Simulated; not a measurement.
**Al2H2 (singlet): PBE0, B3LYP, r2SCANh over a scan of the scale of all distances, 6-31G**

Aim: run Al2H2 (singlet) with these functionals over a scan of the scale of all distances, and hold them against the top wave-function level at the same points.

Computed with an electronic-structure code, Gaussian basis. Level: 6-31G, all electrons in the functionals.

To be run: PBE0, B3LYP, r2SCANh, at 0.889; 1.000; 1.133; 1.287; 1.514; 1.751; 2.005; 2.363.

8 further runs of the same task are left out: 6 that didn't finish, 2 set aside as unsound or not needed.

## Step 1: The system

The geometry derives from a PBE0/def2-TZVP stationary point (not a proven minimum). All distances are scaled together.

4 atoms, charge 0, spin multiplicity 1.

Atoms are counted from 1 here; the program's logs count them from 0.

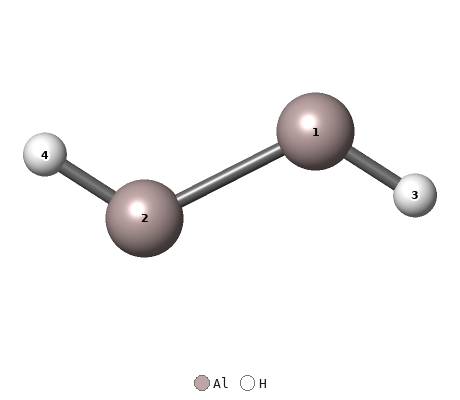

The structure; aluminium light grey, hydrogen white; atoms are numbered from 1 in the order of the file.

Coordinates:

```xyz
4

Al    0.00000   -0.15350    1.30839
Al    0.00000    0.15350   -1.30839
H     0.00000    1.14390    2.28252
H     0.00000   -1.14390   -2.28252
```

No dispersion term is added. B3LYP takes the VWN-RPA correlation.

The geometry shown and the zero of energy belong to the point 1.000. The yardstick, FCI, and other wave-function levels (R restricted, U unrestricted, valence and pair active spaces) come from earlier runs.

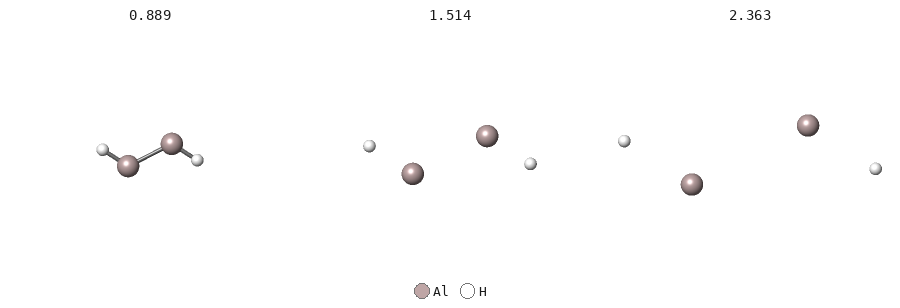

Three points of the scan; sticks are drawn by distance.

## Step 2: PBE0, 0.889

in.yaml

```yaml
crystal:
  periodic: [false, false, false]
  atoms:
    - {symbol: Al, position_ang: [0.000000, -0.136465, 1.163158]}
    - {symbol: Al, position_ang: [0.000000, 0.136465, -1.163158]}
    - {symbol: H, position_ang: [0.000000, 1.016925, 2.029157]}
    - {symbol: H, position_ang: [0.000000, -1.016925, -2.029157]}
basis:
  gaussian: {orbitals: 6-31G}
magnetization: {spin_polarized: true, initial_magnetization: 0}
hamiltonian: {xc: {name: PBE0}}
output: {forces: true, orbitals: {seedname: orbitals}}
```

Run with:

```sh
dft run in.yaml --threads 1 --pin off --events-out ev --progress --plain --max-ram 2393MiB
```

The program printed (excerpt; [...] marks lines left out):

```text
Functional definition: PBE0
  name "PBE0"
  cite "Adamo & Barone, J. Chem. Phys. 110, 6158 (1999) doi:10.1063/1.478522"
  cite "Perdew, Burke & Ernzerhof, Phys. Rev. Lett. 77, 3865 (1996) doi:10.1103/PhysRevLett.77.3865"
  parent pbe
[...]
340 factors; integrals over basis functions are off by at most 1.3e-4 eV
[...]
mean field -13215.52702173 eV, -485.6616602426 hartree, gradient 1.2e-6 eV, S^2 0.376418; 7 other end points of the search recorded, 0 dependent functions left out
[...]
reference -13215.52705239 eV, -485.6616613694 hartree; 14, 14 occupied and 16, 16 virtual orbitals, 340 factors
Total energy: -13215.52705239 eV, -485.6616613694 hartree
Atom 0 at     0.000000    -0.136465     1.163158 Å, force     0.000000    -2.233498    -0.214302 eV/Å
Atom 1 at     0.000000     0.136465    -1.163158 Å, force    -0.000000     2.233498     0.214302 eV/Å
Atom 2 at     0.000000     1.016925     2.029157 Å, force    -0.000000     2.429122     2.263604 eV/Å
Atom 3 at     0.000000    -1.016925    -2.029157 Å, force     0.000000    -2.429122    -2.263604 eV/Å
Dipole moment:    -0.000000     0.000000     0.000000 e Å
```

Run time: 4.5 s. Hardware: 1 thread of Arm Neoverse V1, shared host.

From the report: ⟨S²⟩ of the determinant 0.376 (pure singlet: 0.00).

Orbitals, density, ELF and potential are computed afterwards from the orbital file.

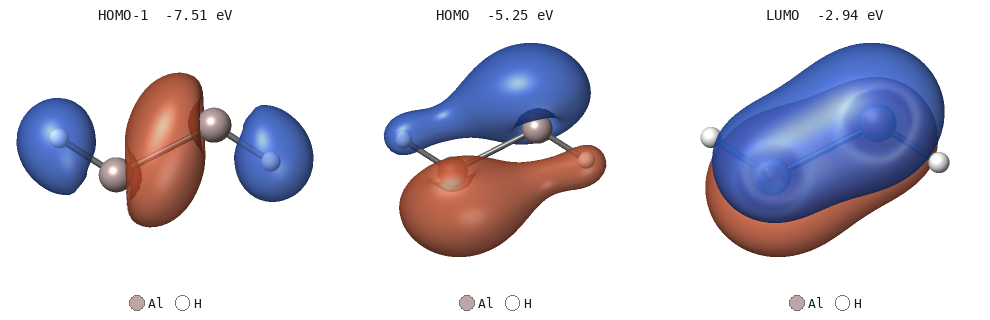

Frontier orbitals at PBE0/6-31G (alpha spin); each surface holds 70 % of the orbital's density, blue and red mark the sign.

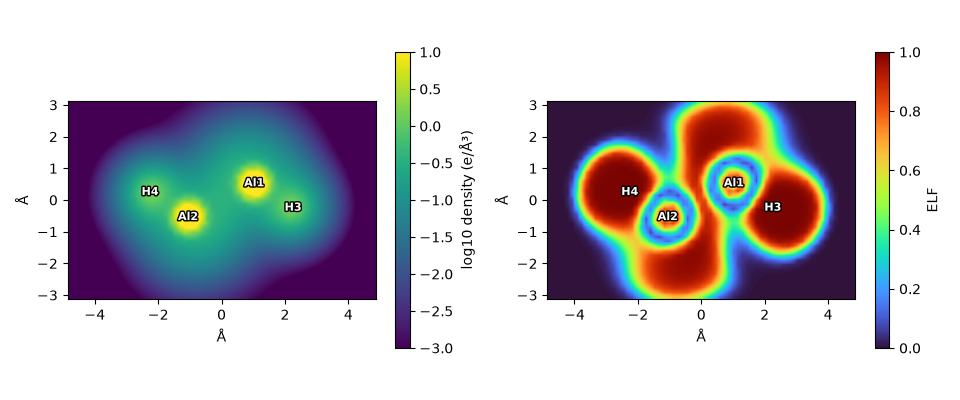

Density (left) and ELF (right) in a plane through or near 4 of the atoms.

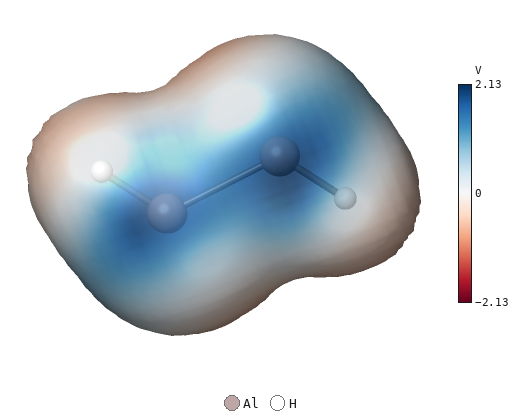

The potential that a unit positive charge feels on the 0.002 e/bohr³ surface, from -0.65 V near Al1 to 2.13 V near Al2.

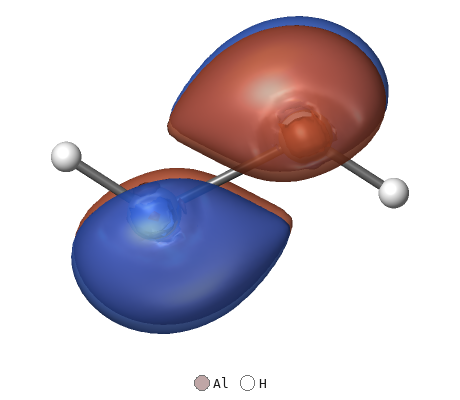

Spin density at ±0.01 e/Å³ (alpha excess blue, beta excess red).

## Step 3: PBE0, 1.000

in.yaml

```yaml
crystal:
  periodic: [false, false, false]
  atoms:
    - {symbol: Al, position_ang: [0.000000, -0.153504, 1.308389]}
    - {symbol: Al, position_ang: [0.000000, 0.153504, -1.308389]}
    - {symbol: H, position_ang: [0.000000, 1.143898, 2.282516]}
    - {symbol: H, position_ang: [0.000000, -1.143898, -2.282516]}
basis:
  gaussian: {orbitals: 6-31G}
magnetization: {spin_polarized: true, initial_magnetization: 0}
hamiltonian: {xc: {name: PBE0}}
output: {orbitals: {seedname: orbitals}}
```

Same command.

The program printed (excerpt; [...] marks lines left out):

```text
Functional definition: PBE0
  name "PBE0"
  cite "Adamo & Barone, J. Chem. Phys. 110, 6158 (1999) doi:10.1063/1.478522"
  cite "Perdew, Burke & Ernzerhof, Phys. Rev. Lett. 77, 3865 (1996) doi:10.1103/PhysRevLett.77.3865"
  parent pbe
[...]
340 factors; integrals over basis functions are off by at most 1.5e-4 eV
[...]
mean field -13216.37036902 eV, -485.6926526839 hartree, gradient 6.2e-6 eV, S^2 0.067082; 5 other end points of the search recorded, 0 dependent functions left out
reference -13216.37039939 eV, -485.6926538000 hartree; 14, 14 occupied and 16, 16 virtual orbitals, 340 factors
Total energy: -13216.37039939 eV, -485.6926538000 hartree
```

Wall time 3.8 s (1 thread of Arm Neoverse V1, shared host).

From the report: ⟨S²⟩ of the determinant 0.067 (pure singlet: 0.00).

## Step 4: PBE0, 1.133

in.yaml

```yaml
crystal:
  periodic: [false, false, false]
  atoms:
    - {symbol: Al, position_ang: [0.000000, -0.173920, 1.482405]}
    - {symbol: Al, position_ang: [0.000000, 0.173920, -1.482405]}
    - {symbol: H, position_ang: [0.000000, 1.296036, 2.586091]}
    - {symbol: H, position_ang: [0.000000, -1.296036, -2.586091]}
basis:
  gaussian: {orbitals: 6-31G}
magnetization: {spin_polarized: true, initial_magnetization: 0}
hamiltonian: {xc: {name: PBE0}}
output: {forces: true, orbitals: {seedname: orbitals}}
```

The command is unchanged.

The program printed (excerpt; [...] marks lines left out):

```text
Functional definition: PBE0
  name "PBE0"
  cite "Adamo & Barone, J. Chem. Phys. 110, 6158 (1999) doi:10.1063/1.478522"
  cite "Perdew, Burke & Ernzerhof, Phys. Rev. Lett. 77, 3865 (1996) doi:10.1103/PhysRevLett.77.3865"
  parent pbe
[...]
340 factors; integrals over basis functions are off by at most 1.5e-4 eV
[...]
Total energy: -13216.00929337 eV, -485.6793833987 hartree
Atom 0 at     0.000000    -0.173920     1.482405 Å, force    -0.000000     0.997183     0.224903 eV/Å
Atom 1 at     0.000000     0.173920    -1.482405 Å, force     0.000000    -0.997183    -0.224903 eV/Å
Atom 2 at     0.000000     1.296036     2.586091 Å, force     0.000000    -0.963340    -0.751476 eV/Å
Atom 3 at     0.000000    -1.296036    -2.586091 Å, force     0.000000     0.963340     0.751476 eV/Å
Dipole moment:    -0.000000    -0.000000    -0.000000 e Å
```

It took 2.4 s on 1 thread of Arm Neoverse V1, shared host.

From the report: ⟨S²⟩ of the determinant 0.000 (pure singlet: 0.00).

From 1.000: +0.361 eV.

## Step 5: PBE0, 1.287

in.yaml

```yaml
crystal:
  periodic: [false, false, false]
  atoms:
    - {symbol: Al, position_ang: [0.000000, -0.197560, 1.683897]}
    - {symbol: Al, position_ang: [0.000000, 0.197560, -1.683897]}
    - {symbol: H, position_ang: [0.000000, 1.472197, 2.937598]}
    - {symbol: H, position_ang: [0.000000, -1.472197, -2.937598]}
basis:
  gaussian: {orbitals: 6-31G}
magnetization: {spin_polarized: true, initial_magnetization: 0}
hamiltonian: {xc: {name: PBE0}}
output: {forces: true, orbitals: {seedname: orbitals}}
```

Launched as before.

The program printed (excerpt; [...] marks lines left out):

```text
Functional definition: PBE0
  name "PBE0"
  cite "Adamo & Barone, J. Chem. Phys. 110, 6158 (1999) doi:10.1063/1.478522"
  cite "Perdew, Burke & Ernzerhof, Phys. Rev. Lett. 77, 3865 (1996) doi:10.1103/PhysRevLett.77.3865"
  parent pbe
[...]
340 factors; integrals over basis functions are off by at most 1.9e-4 eV
[...]
Total energy: -13215.00750735 eV, -485.6425684411 hartree
Atom 0 at     0.000000    -0.197560     1.683897 Å, force    -0.000000     1.551924     0.708695 eV/Å
Atom 1 at     0.000000     0.197560    -1.683897 Å, force    -0.000000    -1.551924    -0.708695 eV/Å
Atom 2 at     0.000000     1.472197     2.937598 Å, force     0.000000    -1.496182    -1.115259 eV/Å
Atom 3 at     0.000000    -1.472197    -2.937598 Å, force     0.000000     1.496182     1.115259 eV/Å
Dipole moment:    -0.000000    -0.000000    -0.000000 e Å
```

It took 2 s on 1 thread of Arm Neoverse V1, shared host.

From the report: ⟨S²⟩ of the determinant 0.000 (pure singlet: 0.00).

From 1.000: +1.363 eV.

## Step 6: PBE0, 1.514

in.yaml

```yaml
crystal:
  periodic: [false, false, false]
  atoms:
    - {symbol: Al, position_ang: [0.000000, -0.232405, 1.980901]}
    - {symbol: Al, position_ang: [0.000000, 0.232405, -1.980901]}
    - {symbol: H, position_ang: [0.000000, 1.731862, 3.455729]}
    - {symbol: H, position_ang: [0.000000, -1.731862, -3.455729]}
basis:
  gaussian: {orbitals: 6-31G}
magnetization: {spin_polarized: true, initial_magnetization: 0}
hamiltonian: {xc: {name: PBE0}}
output: {orbitals: {seedname: orbitals}}
```

Same command.

The program printed (excerpt; [...] marks lines left out):

```text
Functional definition: PBE0
  name "PBE0"
  cite "Adamo & Barone, J. Chem. Phys. 110, 6158 (1999) doi:10.1063/1.478522"
  cite "Perdew, Burke & Ernzerhof, Phys. Rev. Lett. 77, 3865 (1996) doi:10.1103/PhysRevLett.77.3865"
  parent pbe
[...]
340 factors; integrals over basis functions are off by at most 1.7e-4 eV
[...]
mean field -13213.37781886 eV, -485.5826784938 hartree, gradient 5.0e-6 eV, S^2 0.000000; 3 other end points of the search recorded, 0 dependent functions left out
reference -13213.37785132 eV, -485.5826796868 hartree; 14, 14 occupied and 16, 16 virtual orbitals, 340 factors
Total energy: -13213.37785132 eV, -485.5826796868 hartree
```

It took 1.2 s on 1 thread of Arm Neoverse V1, shared host.

From the report: ⟨S²⟩ of the determinant 0.000 (pure singlet: 0.00).

From 1.000: +2.993 eV.

## Step 7: PBE0, 1.751

in.yaml

```yaml
crystal:
  periodic: [false, false, false]
  atoms:
    - {symbol: Al, position_ang: [0.000000, -0.268786, 2.290989]}
    - {symbol: Al, position_ang: [0.000000, 0.268786, -2.290989]}
    - {symbol: H, position_ang: [0.000000, 2.002965, 3.996686]}
    - {symbol: H, position_ang: [0.000000, -2.002965, -3.996686]}
basis:
  gaussian: {orbitals: 6-31G}
magnetization: {spin_polarized: true, initial_magnetization: 0}
hamiltonian: {xc: {name: PBE0}}
output: {orbitals: {seedname: orbitals}}
```

Launched as before.

The program printed (excerpt; [...] marks lines left out):

```text
Functional definition: PBE0
  name "PBE0"
  cite "Adamo & Barone, J. Chem. Phys. 110, 6158 (1999) doi:10.1063/1.478522"
  cite "Perdew, Burke & Ernzerhof, Phys. Rev. Lett. 77, 3865 (1996) doi:10.1103/PhysRevLett.77.3865"
  parent pbe
[...]
340 factors; integrals over basis functions are off by at most 2.3e-4 eV
[...]
mean field -13211.83833675 eV, -485.5261035697 hartree, gradient 7.7e-6 eV, S^2 0.263380; 7 other end points of the search recorded, 0 dependent functions left out
reference -13211.83837181 eV, -485.5261048582 hartree; 14, 14 occupied and 16, 16 virtual orbitals, 340 factors
Total energy: -13211.83837181 eV, -485.5261048582 hartree
```

Run time: 3.1 s. Hardware: 1 thread of Arm Neoverse V1, shared host.

From the report: ⟨S²⟩ of the determinant 0.263 (pure singlet: 0.00).

From 1.000: +4.532 eV.

## Step 8: PBE0, 2.005

in.yaml

```yaml
crystal:
  periodic: [false, false, false]
  atoms:
    - {symbol: Al, position_ang: [0.000000, -0.307776, 2.623320]}
    - {symbol: Al, position_ang: [0.000000, 0.307776, -2.623320]}
    - {symbol: H, position_ang: [0.000000, 2.293515, 4.576445]}
    - {symbol: H, position_ang: [0.000000, -2.293515, -4.576445]}
basis:
  gaussian: {orbitals: 6-31G}
magnetization: {spin_polarized: true, initial_magnetization: 0}
hamiltonian: {xc: {name: PBE0}}
output: {orbitals: {seedname: orbitals}}
```

The command is unchanged.

The program printed (excerpt; [...] marks lines left out):

```text
Functional definition: PBE0
  name "PBE0"
  cite "Adamo & Barone, J. Chem. Phys. 110, 6158 (1999) doi:10.1063/1.478522"
  cite "Perdew, Burke & Ernzerhof, Phys. Rev. Lett. 77, 3865 (1996) doi:10.1103/PhysRevLett.77.3865"
  parent pbe
[...]
342 factors; integrals over basis functions are off by at most 2.1e-4 eV
[...]
mean field -13210.83296660 eV, -485.4891568985 hartree, gradient 3.4e-6 eV, S^2 1.148355; 18 other end points of the search recorded, 0 dependent functions left out
reference -13210.83300397 eV, -485.4891582716 hartree; 14, 14 occupied and 16, 16 virtual orbitals, 342 factors
Total energy: -13210.83300397 eV, -485.4891582716 hartree
```

Run time: 9.5 s. Hardware: 1 thread of Arm Neoverse V1, shared host.

From the report: ⟨S²⟩ of the determinant 1.148 (pure singlet: 0.00). The determinant is far from a pure spin state, so its energy mixes those of several spin states (harmless only where they are near-degenerate, as at dissociation).

From 1.000: +5.537 eV.

Orbitals, density, ELF and potential are computed afterwards from the orbital file.

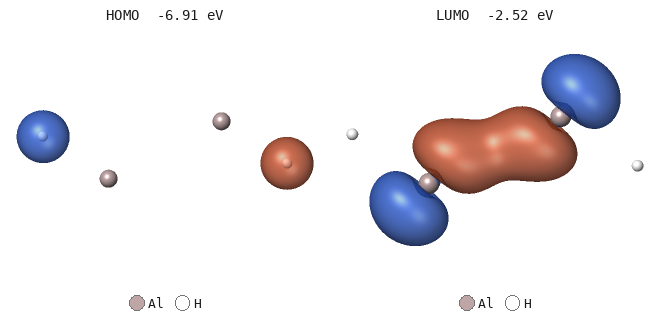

Frontier orbitals at PBE0/6-31G (alpha spin); each surface holds 70 % of the orbital's density, blue and red mark the sign.

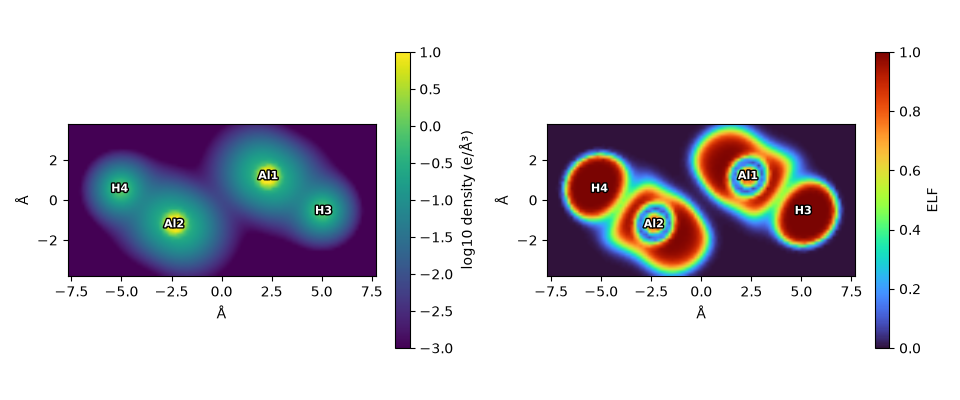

Density (left) and ELF (right) in a plane through or near 4 of the atoms.

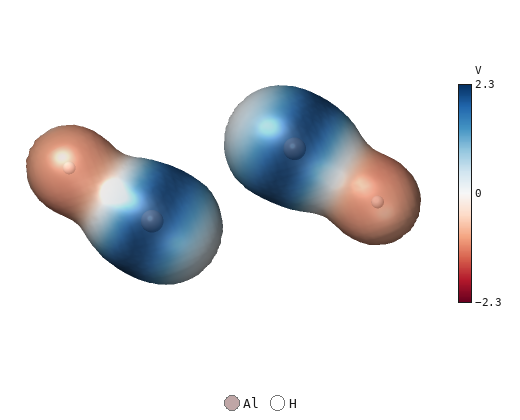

The potential that a unit positive charge feels on the 0.002 e/bohr³ surface, from -1.11 to 2.30 V.

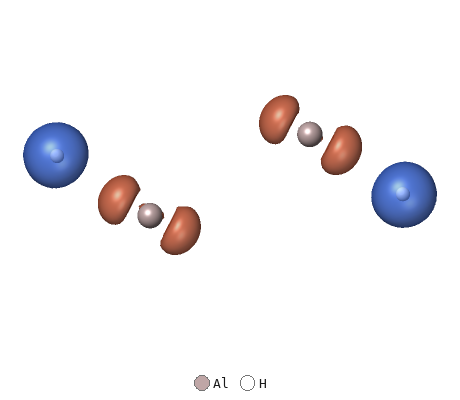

Spin density at ±0.04 e/Å³ (alpha excess blue, beta excess red).

(Part 1 of 3 ends here.)
